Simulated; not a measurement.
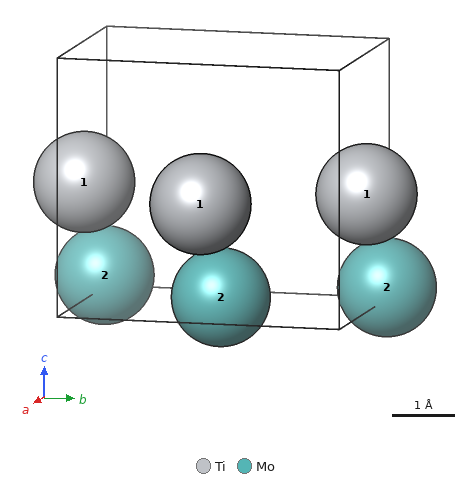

Fig. 1: The input geometry (spheres-only view of the cell 2 times as large as that of the calculation, set on its symmetry axes, seen slightly off an axis; atoms are numbered from 1 in the order of the input).

**Run report: TiMo, single-point calculation**

TiMo (Cm, 2 atoms in the cell), computed with DFT, PBE, plane waves, PAW, no spin polarisation.

The structure derives from a Materials Project entry. Figures and captions count atoms from 1; the log counts them from 0 in places.

**Input file**
```yaml
crystal:
  lattice:
    - [1.593572, -2.3604228448, 0.0]
    - [1.593572, 2.3604228448, 0.0]
    - [0.0, 0.0, 4.2507215034]
  atoms:
    - { symbol: Ti, position: [0.455, 0.455, 0.455] }
    - { symbol: Mo, position: [0.045, 0.045, 0.045] }
kpoints:
  mp_grid: { grid: [11, 11, 7] }
scf:
  occupations: { method: gaussian, width: 0.05 }
hamiltonian:
  xc: pbe
  pseudopotentials: { kind: paw }
output:
  forces: true
  stress: true
  eigenvalues: true
  efg: { contact_densities: true }
  populations: true
```

Launched with:
```bash
dft run input.yaml --threads 1 --pin off --max-ram 2048MiB --backend cpu --events-out ev --progress --plain --runs-dir out
```

**Log**
```
Mo: output.efg is read without spin–orbit coupling, which moves field gradients at and beside such atoms by some per cent and up to a factor of two; PAW files take it under magnetization.noncollinear and magnetization.spin_orbit
Engine: dft, aarch64-unknown-linux-gnu
Pseudopotentials: kind: paw
Pseudopotential: Ti, paw, valence charge 12, recommended cutoff 420 eV (normal), Ti.paw
Pseudopotential: Mo, paw, valence charge 14, recommended cutoff 420 eV (normal), Mo.paw
Functional definition: PBE
  parameter kappa = 0.804
  parameter beta = 0.06672455060314922
  exchange = pbe_x(kappa = kappa, mu = beta*pi^2/3)
  correlation = pbe_c(beta = beta)
Crystal: 2 atoms, lattice volume = 31.978 Å³
Basis set: ecut = 420 eV, 621 PW (Γ), exchange–correlation on 40×40×60 points (8 copies of the dense FFT grid, shifted against one another)
Bands: 17, of which v1, the nominal top of the filled ones, is band 13 counted from 1 (12 counted from 0)
Symmetry: 2 space group operations
Space group: Cm (ITA 8), of the structure as read, at distance tolerance 3.2e-5 Å
k-points: 234 of 847 (time reversal used)
Non-local potential: Ti, projectors of the file, l = 0: 3, l = 1: 2, l = 2: 3, l = 3: 1
Non-local potential: Mo, projectors of the file, l = 0: 3, l = 1: 2, l = 2: 2, l = 3: 1
PAW form: soft (Blöchl's): semilocal exchange-correlation on the pseudo side does not see the compensation charge
PAW one-centre angular grid: Ti, 590 points (default); XC on 64 Gauss nodes
PAW one-centre angular grid: Mo, 590 points (default); XC on 64 Gauss nodes
Initial density: superposition of atomic densities (neutral atoms: chi_scale 0, normalization atom), corrected by the library's trained network
Initial wavefunctions: pseudopotential atomic-orbital guess
Functional: x = pbe(κ = 0.804, μ = 0.2195149727645171), c = pbe(β = 0.06672455060314922)
SCF iter   1: F=—  HF=-7455.059175 eV  |F-HF|=—  |Δ(HF+E_count)|=         —  Δρ=9.23e-3  dr2=3.44e-2  ethr=1.77e-3  ⟨swp⟩=4.5  Hψ=16671  notcnv=0
preconditioner: auto → none  [metal: Δε(μ)=0.006 eV  Ē_g=4.189 eV  σ=0.050 eV  W_gap=0.07  n_scr=6 (ndim 8)  ℏωp=20.8 eV  f_vac=0.000  D(μ)=1.53/eV (n_scr^D=16)  sad-step TF]
SCF iter   2: F=—  HF=-7455.057780 eV  |F-HF|=—  |Δ(HF+E_count)|=   1.40e-3  Δρ=6.18e-3  dr2=2.10e-2  ethr=1.32e-4  ⟨swp⟩=1.0  Hψ=5852  notcnv=0
SCF iter   3: F=—  HF=-7455.055677 eV  |F-HF|=—  |Δ(HF+E_count)|=   2.10e-3  Δρ=1.55e-3  dr2=1.83e-3  ethr=8.08e-5  ⟨swp⟩=2.0  Hψ=6033  notcnv=0
SCF iter   4: F=—  HF=-7455.055346 eV  |F-HF|=—  |Δ(HF+E_count)|=   3.31e-4  Δρ=5.43e-4  dr2=2.71e-4  ethr=7.03e-6  ⟨swp⟩=2.1  Hψ=5471  notcnv=0
SCF iter   5: F=—  HF=-7455.055282 eV  |F-HF|=—  |Δ(HF+E_count)|=   6.44e-5  Δρ=1.55e-4  dr2=9.77e-6  ethr=1.04e-6  ⟨swp⟩=2.0  Hψ=5136  notcnv=0
SCF iter   6: F=—  HF=-7455.055286 eV  |F-HF|=—  |Δ(HF+E_count)|=   4.78e-6  Δρ=4.68e-5  dr2=6.58e-7  ethr=3.76e-8  ⟨swp⟩=2.1  Hψ=5256  notcnv=0  defer=8
SCF iter   7: F=-7455.055286 eV  HF=-7455.055286 eV  |F-HF|=3.39e-9  |Δ(HF+E_count)|=   2.66e-8  Δρ=8.77e-6  dr2=1.78e-8  ethr=3.85e-10  ⟨swp⟩=5.1  Hψ=17128  notcnv=0
SCF 1 converged in 7 iterations: F = -7455.055286 eV  dr2 = 1.78e-8
  greatest PAW one-centre occupation: 0.999 electrons in one spin orbital (limit 2), on the Ti atom at site 0 (counted from 0), in its partial waves of l = 0
```

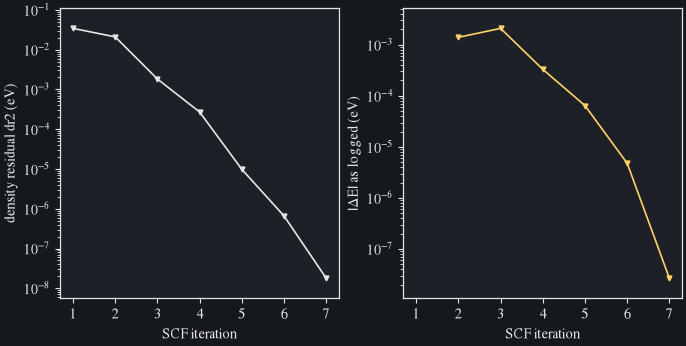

Fig. 2: Convergence of the self-consistent field: density residual dr2 and size of the energy change against the SCF iteration. The residual falls at every step.

```
SCF converged after 7 iterations
Free energy (F): -7455.055286 eV
Harris-Foulkes:  -7455.055286 eV  (|F-HF|=3.39e-9)
Internal energy: -7455.053260 eV  (E = F + TS)
E sigma→0 (E₀):  -7455.054273 eV
Entropy (-TS):   -0.002026 eV (-1.013 meV/atom)
Fermi energy:    17.289164 eV
--- Per-component energies (eV) ---
  E_band       = -207.756203
  E_kinetic    = 721.263883
  E_local      = -1724.193260  (includes V_loc(G=0)·N_el)
  E_nonlocal   = 154.108745
  E_hartree    = 656.143875
  E_xc         = -282.452823
  E_vxc        = -353.003399  (∫ρ·V_xc dr)
  E_paw        = -4251.068606  (= ΣΔE_a)
  E_vpaw       = -318.219002  (= ΣTr[D̂ρ^β])
  E_aug_tail   = 0.000164  (compensation charges beyond the density's cutoff)
  E_ewald      = -2728.855239
  E_smearing   = -0.002026  (= −TS)
  E_closure    = -0.000000  (closes the sum)
  Σ components = -7455.055286   (vs F -7455.055286, Δ=0.00e0)
--- Forces (eV/Å), atoms counted from 1 ---
  atom   1  Ti     1.62404729     0.00000000     3.22871834
  atom   2  Mo    -1.62409091    -0.00000000    -3.22891834
  max |Σ_I F_I| component: 2.00e-4 eV/Å
--- Stress (GPa, compression-positive) ---
        8.476985       0.000000       4.352816
        0.000000       7.764763      -0.000000
        4.352825      -0.000000      17.500813
  P = ⅓ Tr σ = 11.2475 GPa (112.475 kbar)
--- PAW observables at the nuclei: V_zz in 10²¹ V/m², potentials from the cell's mean, atoms counted from 1 ---
  atom   1  Ti V_zz =    +3.570634   η = 0.0361   by run symmetry: allowed
            electrostatic potential = -2536.675740 V   contact ρ = 56789.798587 e/Å³
  atom   2  Mo V_zz =   +15.880864   η = 0.4420   by run symmetry: allowed
            electrostatic potential = -6358.866073 V   contact ρ = 595270.519801 e/Å³
--- Band table (eV; the first three rows and the last of 234) ---
  k-point 0: bands = ["-43.1457", "-38.9746", "-17.7767", "-16.9988", "-16.7779", "-15.1213", "-14.9614", "-14.7384", "11.0180", "13.2312", "15.1363", "16.1822", "16.9795", "18.0841", "19.3566", "19.4963", "19.9798"]
  k-point 1: bands = ["-43.1448", "-38.9764", "-17.7514", "-16.9975", "-16.7777", "-15.1333", "-14.9615", "-14.7610", "11.2272", "13.2599", "15.1653", "16.2198", "17.0685", "17.9559", "18.9759", "19.4081", "19.9672"]
  k-point 2: bands = ["-43.1427", "-38.9805", "-17.6921", "-16.9950", "-16.7772", "-15.1648", "-14.9617", "-14.8091", "11.7926", "13.3319", "15.2346", "16.0931", "17.2727", "17.7063", "18.2030", "19.4755", "19.8326"]
  k-point 233: bands = ["-42.9985", "-38.8817", "-17.6572", "-17.6336", "-17.1555", "-15.4936", "-15.2712", "-14.8932", "13.5708", "14.2378", "14.9436", "16.2652", "16.5233", "18.1107", "20.3488", "20.5455", "20.9076"]
--- Löwdin populations: 2 sites ---
  site symbol       q [e]
     0     Ti     11.6600
     1     Mo     14.2006
  spilling = 0.005363 (of n_electrons = 26.000000)
```

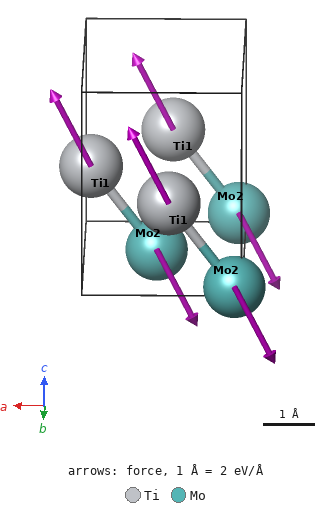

Fig. 3: Forces on the atoms as pink arrows (ball-and-stick view of the cell 2 times as large as that of the calculation, set on its symmetry axes, seen at an oblique angle; atoms are numbered from 1 in the order of the input). The largest act on Mo2 (3.61 eV/Å); Ti1 (3.61 eV/Å). The geometry is not a stationary point of this energy.

**Results in brief**

```csv
quantity,value
outcome,converged
space group (tolerance 0.01 Å),Cm (8)
electrons treated,26
free energy,−7455.0553 eV
Fermi energy,17.289 eV
pressure,11.25 GPa
largest force (length of the vector),3.614 eV/Å
hardware,"1 thread of Arm Neoverse V2, 24 GiB of memory available, shared host"
wall time,13 s
peak memory,0.46 GiB
```

**Notes**

Settings chosen away from the usual ones: scf.occupations.method = "gaussian", scf.occupations.width = 0.05. The program warns: the field gradients leave out spin–orbit coupling.
